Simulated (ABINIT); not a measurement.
# WSe2 (P6_3/mmc): one start, several treatments of the self-energy, part 2 of 2

Wanted: the gap of WSe2 (P6_3/mmc) under several approximations, with cost.

ABINIT 10.8.3; PBE and many-body steps on it, plane waves. Known limits of the many-body steps: not at the basis limit; no spin-orbit coupling; coarse k mesh.

So far. Step 5 (G0W0, Hybertsen-Louie plasmon pole): Against G0W0 in ABINIT (3×3×1 mesh, 190 bands, screening to 122.5 eV, Godby-Needs plasmon pole), the gap moves by +0.140 eV. Step 6 (G0W0, von der Linden-Horsch plasmon pole): Against G0W0 in ABINIT (3×3×1 mesh, 190 bands, screening to 122.5 eV, Godby-Needs plasmon pole), the gap moves by +0.115 eV.

The database entry behind the starting cell differs from later determinations by our own check (a about 0.2 % long), so it need not match the best structure at ambient conditions.

### 7. G0W0, Engel-Farid plasmon pole

Level of this step: G0W0 on PBE, plane waves, norm-conserving pseudopotentials (ABINIT).

The input, run.abi:

```
acell 3*1.0 Angstrom
rprim 
  3.290000000028 -0.000000000007 0.000000000000
  -1.645000000008 2.849223578479 0.000000000000
  0.000000000000 0.000000000000 12.970000000000
ntypat 2
znucl 74 34
natom 6
typat 1 1 2 2 2 2
xred 
  0.333333333333 0.666666666667 0.250000000000
  0.666666666667 0.333333333333 0.750000000000
  0.333333333333 0.666666666667 0.621000000000
  0.666666666667 0.333333333333 0.121000000000
  0.333333333333 0.666666666667 0.879000000000
  0.666666666667 0.333333333333 0.379000000000
pp_dirpath "pseudos"
pseudos "W.upf, Se.upf"
ecut 58
ngkpt 3 3 1
nshiftk 1
shiftk 0 0 0
kptopt 1
chksymbreak 0
istwfk *1
occopt 1
irdwfk 1
optdriver 4
nband 190
gwcalctyp 0
ecutsigx 58
symsigma 1
nkptgw 2
kptgw 
  0.0000000000 0.0000000000 0.0000000000
  0.3333333333 0.3333333333 0.0000000000
bdgw 
  61 64
  61 64
ecuteps 4.5
irdscr 1
ppmodel 4
indata_prefix "in"
outdata_prefix "out"
tmpdata_prefix "tmp"
```

Command:

```sh
$ OMP_NUM_THREADS=1 mpirun -n 4 abinit run.abi > log
```

Numbers of over 12 decimals in the logs are rounded to 6 here.

The program printed:

```text
.Version 10.8.3 of ABINIT. v10.8.2 released Aug 2026.

 Symmetries : space group P6_3/m m c (#194); Bravais hP (primitive hexag.)
[... echo of the input left out ...]
== DATASET  1 ==================================================================
-   mpi_nproc: 4, omp_nthreads: 1 (-1 if OMP is not activated)

--- !DatasetInfo
iteration_state: {dtset: 1, }
dimensions: {natom: 6, nkpt: 3, mband: 190, nsppol: 1, nspinor: 1, nspden: 1, mpw: 17365, }
cutoff_energies: {ecut:  58.0, pawecutdg:  -1.0, }
[...]
Band     E0 <VxcDFT>   SigX SigC(E0)      Z dSigC/dE  Sig(E)    E-E0       E
[...]
63  11.158 -16.260 -11.196  -4.067   0.799  -0.252 -15.464   0.796  11.954
       64  11.158 -16.260 -11.196  -4.067   0.799  -0.252 -15.464   0.796  11.954

== END DATASET(S) ==============================================================
================================================================================

 -outvars: echo values of variables after computation  --------
           etotal      0.0000000000E+00
            nband         190
             nkpt           3
          spgroup         194
 [... the other variables as echoed above ...]

 Calculation completed.
```

Run time: 25 s. Hardware: 4 MPI ranks of Intel Xeon Platinum 8175M at 2.50GHz (Skylake/Cascade Lake), shared host; peak memory 2 GiB; 1.7 min of CPU time.

This step gave:

```yaml
g0w0_gap_on_the_points_computed: 1.917 eV
starting_gap_on_the_mesh: 1.330 eV
k_of_the_valence_top: 0, 0, 0
k_of_the_conduction_bottom: 0.3333, 0.3333, 0
least_direct_g0w0_gap_on_the_computed_points: 2.183 eV
```

Against G0W0 in ABINIT (3×3×1 mesh, 190 bands, screening to 122.5 eV, Godby-Needs plasmon pole), the gap moves by +0.039 eV.

### 8. One-shot Hartree-Fock

This step: one-shot Hartree-Fock on PBE, plane waves, norm-conserving pseudopotentials.

Changes to run.abi since step 7:

```diff
@@ -28,4 +28,4 @@
 optdriver 4
-nband 190
-gwcalctyp 0
+nband 66
+gwcalctyp 5
 ecutsigx 58
@@ -39,5 +39,4 @@
   61 64
-ecuteps 4.5
-irdscr 1
-ppmodel 4
+ixc_sigma 40
+fftgw 31
 indata_prefix "in"
```

The program printed:

```text
.Version 10.8.3 of ABINIT. v10.8.2 released Aug 2026.

 Symmetries : space group P6_3/m m c (#194); Bravais hP (primitive hexag.)
[... echo of the input left out ...]
== DATASET  1 ==================================================================
-   mpi_nproc: 4, omp_nthreads: 1 (-1 if OMP is not activated)

--- !DatasetInfo
iteration_state: {dtset: 1, }
dimensions: {natom: 6, nkpt: 3, mband: 66, nsppol: 1, nspinor: 1, nspden: 1, mpw: 17365, }
cutoff_energies: {ecut:  58.0, pawecutdg:  -1.0, }
[...]
Band     E0 <VxcDFT>   SigX SigC(E0)      Z dSigC/dE  Sig(E)    E-E0       E
[...]
63  11.158 -16.260 -11.196   0.000   1.000   0.000 -11.196   5.064  16.222
       64  11.158 -16.260 -11.196   0.000   1.000   0.000 -11.196   5.064  16.222

== END DATASET(S) ==============================================================
================================================================================

 -outvars: echo values of variables after computation  --------
           etotal      0.0000000000E+00
            nband          66
             nkpt           3
          spgroup         194
 [... the other variables as echoed above ...]

 Calculation completed.
```

The job ended after 20 s (4 MPI ranks; peak memory 1.9 GiB; 79 s of CPU time).

Numbers from this step:

| Property | Result |
| --- | --- |
| quasiparticle gap on the points computed | 7.044 eV |
| starting gap on the mesh | 1.330 eV |
| k of the valence top | 0, 0, 0 |
| k of the conduction bottom | 0.3333, 0.3333, 0 |
| least direct quasiparticle gap on the computed points | 7.597 eV |

Against G0W0 in ABINIT (3×3×1 mesh, 190 bands, screening to 122.5 eV, Godby-Needs plasmon pole), the gap moves by +5.166 eV.

### 9. Side by side

Times are wall times on 4 MPI ranks of Intel Xeon Platinum 8175M at 2.50GHz (Skylake/Cascade Lake), shared host, good to a factor of about two. A run's time includes the screening step that it read.

| run | mesh | bands | screening cutoff (eV) | DFT gap (eV) | gap on the mesh (eV) | direct (eV) | ε∞ used | time |
| --- | --- | --- | --- | --- | --- | --- | --- | --- |
| G0W0, Godby-Needs plasmon pole | 3×3×1 | 190 | 122.5 | 1.330 | 1.878 | 2.140 | 18.81 | 3.9 min |
| G0W0, Hybertsen-Louie plasmon pole | 3×3×1 | 190 | 122.5 | 1.330 | 2.018 | 2.279 | 18.81 | 4 min |
| G0W0, von der Linden-Horsch plasmon pole | 3×3×1 | 190 | 122.5 | 1.330 | 1.993 | 2.280 | 18.81 | 3.9 min |
| G0W0, Engel-Farid plasmon pole | 3×3×1 | 190 | 122.5 | 1.330 | 1.917 | 2.183 | 18.81 | 3.8 min |
| one-shot Hartree-Fock | 3×3×1 | - | - | 1.330 | 7.044 | 7.597 | - | 20 s |

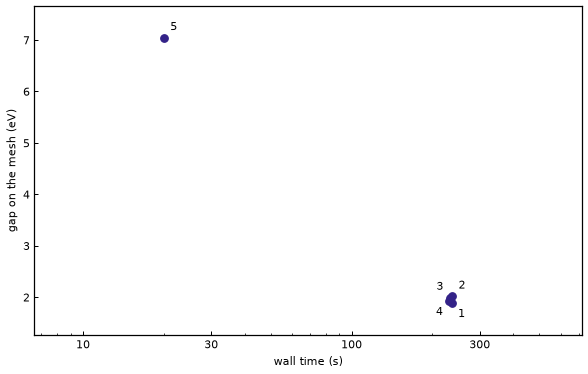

Result against wall time. Points are numbered: 1 G0W0, Godby-Needs plasmon ; 2 G0W0, Hybertsen-Louie plas; 3 G0W0, von der Linden-Horsc; 4 G0W0, Engel-Farid plasmon ; 5 one-shot Hartree-Fock.

### 10. Outcome

```yaml
g0w0_godby_needs_plasmon_pole: 1.878 eV
g0w0_hybertsen_louie_plasmon_pole: 2.018 eV
g0w0_von_der_linden_horsch_plasmon_pole: 1.993 eV
g0w0_engel_farid_plasmon_pole: 1.917 eV
one_shot_hartree_fock: 7.044 eV
known_limits: not at the basis limit; no spin-orbit coupling; coarse k mesh
```

**Reading.** G0W0, Hybertsen-Louie plasmon pole: +0.140 eV against G0W0, Godby-Needs plasmon pole. G0W0, von der Linden-Horsch plasmon pole: +0.115 eV against G0W0, Godby-Needs plasmon pole. G0W0, Engel-Farid plasmon pole: +0.039 eV against G0W0, Godby-Needs plasmon pole. One-shot Hartree-Fock: +5.166 eV against G0W0, Godby-Needs plasmon pole. Bare exchange alone opens the gap to 7.04 eV; against G0W0, correlation takes back 5.17 eV. Bands and cutoff are finite, so the gap is not at the basis limit. The miss can reach some tenths of an eV and take either sign; the mesh is an error of its own. In the G0W0 runs levels were corrected at 2 k points alone, so a gap called «on the mesh» is the least over those, and an edge elsewhere would be missed. The 3×3×1 mesh is coarse for this cell, which bears on the long-range parts of exchange and screening. The many-body steps are scalar-relativistic: spin-orbit coupling is not in them.

[Paths, hosts, dates, memory and timing lines, banners, echoed tables and standing remarks are left out of the program output.]

[Logs are printed without paths, hosts, clocks, repeated set-up lines and the standing remarks that a program may print on its own settings, such as how far it seeks lower states.]

[Runs of the session that timed out or met a known fault of the program may be left out.]

[Hosts, paths, dates, database ids (printed as entryN), source tags and the programs' standing remarks are cut or masked in the printed files.]

[G0W0 gaps are taken among the corrected bands and points alone; a level outside them can change the order at an edge.]

[Where the unnamed code stands beside ABINIT at settings called matched, ABINIT's density can come from a denser mesh and the files from another edition; pairs whose starting gaps differed by over 0.03 eV were left out, so agreement reads better than it is.]
